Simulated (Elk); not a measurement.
## Energy of KPt along an even scaling of the cell

System: KPt (P-6m2, 2 atoms in the cell).
Method: Kohn-Sham DFT of a periodic cell, PBE, APW+lo converged, no spin polarisation (Elk 11.2.3 (patched build)).

The 6 runs differ only in the geometry, by an even scaling of the cell at fixed fractional positions. The structure derives from a Materials Project entry.

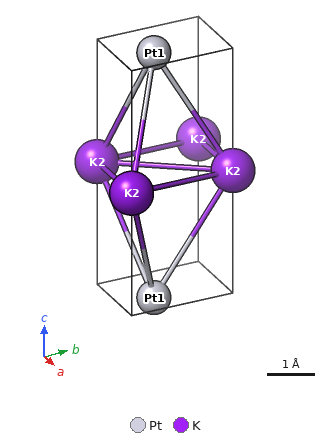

Figure 1. The structure of run 4 (ball-and-stick view of the cell of the calculation, seen slightly off an axis; atoms are numbered from 1 in the order of the input).

### Input (elk.in) of run 4
```
tasks
  0

xctype
  20

rgkmax
  10.0

gmaxvr
  20.0

lmaxapw
  10

lmaxo
  8

nrmtscf
  1.5

nxlo
  2

lorbcnd
  .true.

nempty
  8

epspot
  1e-06

epsengy
  1e-05

maxscl
  120

stype
  3

swidth
  0.001837466

tforce
  .true.

sppath
  './'

avec
  5.70833542443 0.00000000000 0.00000000000
  -2.85416771222 4.94356349083 0.00000000000
  0.00000000000 0.00000000000 10.16857887988

atoms
  2
  'Pt.in'
  1
  0.6666666667 0.3333333333 0.0000000000   0.000 0.000 0.000
  'K.in'
  1
  0.0000000000 0.0000000000 0.5000000000   0.000 0.000 0.000

ngridk
  10 10 5
```

### Species file Pt.in of run 4
```
 'Pt'                                       : spsymb
 'platinum'                                 : spname
  -78.0000                                  : spzn
   355605.4401                              : spmass
  0.226455E-06    2.6600    42.0382    700    : rminsp, rmt, rmaxsp, nrmt
  22                                        : nstsp
   1   0   1   2.00000  T                   : nsp, lsp, ksp, occsp, spcore
   2   0   1   2.00000  T
   2   1   1   2.00000  T
   2   1   2   4.00000  T
   3   0   1   2.00000  T
   3   1   1   2.00000  T
   3   1   2   4.00000  T
   3   2   2   4.00000  T
   3   2   3   6.00000  T
   4   0   1   2.00000  T
   4   1   1   2.00000  T
   4   1   2   4.00000  T
   4   2   2   4.00000  T
   4   2   3   6.00000  T
   4   3   3   6.00000  F
   4   3   4   8.00000  F
   5   0   1   2.00000  T
   5   1   1   2.00000  F
   5   1   2   4.00000  F
   5   2   2   4.00000  F
   5   2   3   5.00000  F
   6   0   1   1.00000  F
   1                                        : apword
    0.1500   0  F                           : apwe0, apwdm, apwve
   0                                        : nlx
   7                                        : nlorb
   0   2                                    : lorbl, lorbord
    0.1500   0  F                           : lorbe0, lorbdm, lorbve
    0.1500   1  F
   1   2                                    : lorbl, lorbord
    0.1500   0  F                           : lorbe0, lorbdm, lorbve
    0.1500   1  F
   2   2                                    : lorbl, lorbord
    0.1500   0  F                           : lorbe0, lorbdm, lorbve
    0.1500   1  F
   3   2                                    : lorbl, lorbord
    0.1500   0  F                           : lorbe0, lorbdm, lorbve
    0.1500   1  F
   3   2                                    : lorbl, lorbord
    0.1500   0  F                           : lorbe0, lorbdm, lorbve
   -2.5235   0  T
   1   2                                    : lorbl, lorbord
    0.1500   0  F                           : lorbe0, lorbdm, lorbve
   -1.9151   0  T
   2   2                                    : lorbl, lorbord
    0.1500   0  F                           : lorbe0, lorbdm, lorbve
   -0.2143   0  T
```

### Species file K.in of run 4
```
 'K'                                        : spsymb
 'potassium'                                : spname
  -19.0000                                  : spzn
   71271.84090                              : spmass
  0.458831E-06    2.2800    60.4167    500    : rminsp, rmt, rmaxsp, nrmt
   8                                        : nstsp
   1   0   1   2.00000  T                   : nsp, lsp, ksp, occsp, spcore
   2   0   1   2.00000  T
   2   1   1   2.00000  T
   2   1   2   4.00000  T
   3   0   1   2.00000  F
   3   1   1   2.00000  F
   3   1   2   4.00000  F
   4   0   1   1.00000  F
   1                                        : apword
    0.1500   0  F                           : apwe0, apwdm, apwve
   0                                        : nlx
  5    : nlorb
   0   2                                    : lorbl, lorbord
    0.1500   0  F                           : lorbe0, lorbdm, lorbve
    0.1500   1  F
   1   2                                    : lorbl, lorbord
    0.1500   0  F                           : lorbe0, lorbdm, lorbve
    0.1500   1  F
   0   2                                    : lorbl, lorbord
    0.1500   0  F                           : lorbe0, lorbdm, lorbve
   -1.2928   0  T
   1   2                                    : lorbl, lorbord
    0.1500   0  F                           : lorbe0, lorbdm, lorbve
   -0.6889   0  T
   2   2
    0.3000   0  F
    0.3000   1  F
```

Command:
```bash
OMP_NUM_THREADS=4 elk
```

Run 3 has the same physical settings and fractional positions; its lattice vectors (Å) are:
```
   2.980707    0.000000    0.000000
  -1.490353    2.581368    0.000000
   0.000000    0.000000    5.309701
```

### Results, with one run withheld

| run | volume per atom (Å³) | free energy per atom, from the lowest run given (meV) |
| --- | --- | --- |
| 1 | 19.593 | 18.68 |
| 2 | 20.010 | 8.24 |
| 3 | 20.427 | ? |
| 4 | 21.261 | 0.00 |
| 5 | 21.678 | 3.50 |
| 6 | 22.095 | 9.51 |

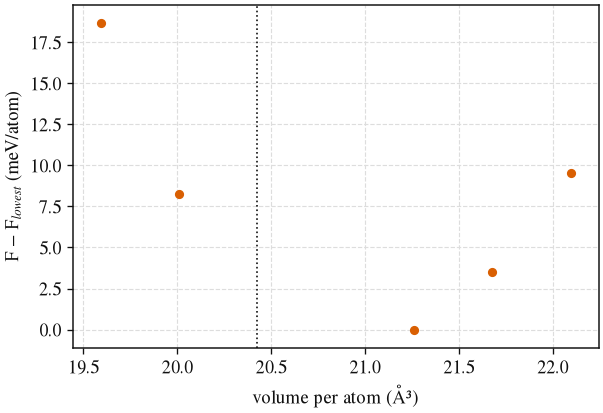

Figure 2. Free energy per atom of the runs given; the dotted line marks run 3.

Estimate the energy of run 3 from the others.

A cubic polynomial in V^(−2/3) (the Birch–Murnaghan form), fitted to the 5 runs given, misses them by under 0.01 meV per atom. With x = V^(−2/3) − 0.13184 Å⁻², it reads F = −0.71738 + 320.45 x + 5.1534e+05 x² + 2.5815e+06 x³ (meV per atom). At run 3 it gives 1.96 meV per atom, and the run itself gives 1.96. The fit has its minimum at 20.964 Å³ per atom, where V d²F/dV² gives 60.3 GPa. Cell shape and fractional positions are held, so this is the stiffness under even scaling; the relaxed bulk modulus wasn't computed.

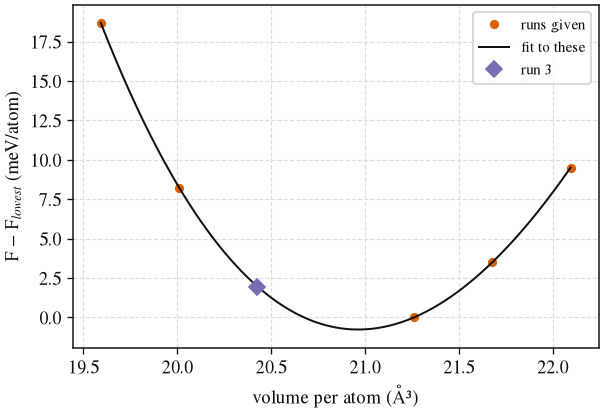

Figure 3. The fit and the withheld run.

### End of the output (run 3)
```
[...]
 core                        :    58.00000000
 valence                     :    39.00000000
 interstitial                :    2.621685322
 muffin-tins (core leakage)
  species : 1 (Pt)
   atom 1                    :    76.85060915     (  0.3247835783E-03)
  species : 2 (K)
   atom 1                    :    17.52770552     ( -0.3921539591E-06)
 total in muffin-tins        :    94.37831468
 total calculated charge     :    96.99942775
 total charge                :    97.00000000
 error                       :   0.5722452968E-03

┌──────────────────────────────┐
│ Self-consistent loop stopped │
└──────────────────────────────┘

Warning : core states of species 1 leak from the muffin-tin :   0.3247835783E-03

Wrote STATE.OUT

Warning : forces can be off the total's slope at a low rgkmax or by a GGA

Forces :
 species :    1 (Pt)
  atom :    1
   Hellmann-Feynman          :     0.00000000    0.00000000    0.00000000
   IBS                       :    -0.00000000   -0.00000000    0.00000000
   total force               :    -0.00000000    0.00000000    0.00000000
   total magnitude           :     0.00000000
 species :    2 (K)
  atom :    1
   Hellmann-Feynman          :    -0.00000000    0.00000000    0.00000000
   IBS                       :     0.00000000   -0.00000000    0.00000000
   total force               :     0.00000000   -0.00000000    0.00000000
   total magnitude           :     0.00000000
```

The program warns: core states of species 1 leak from the muffin-tin; forces can be off the total's slope: 2 to 8 per cent in diamond at rgkmax 7 and under, 4e-4 Ha/bohr in iron by PBE: check them with a larger rgkmax. Spin–orbit coupling is left out, which matters for Pt.

Run times: 6 timed runs behind this (PBE equation of state; inputs of 2 atoms) took 2.3 to 2.5 min of wall time each (median 2.5 min), on 4 threads of Arm Neoverse N1. The hosts were shared, so the times are rough.
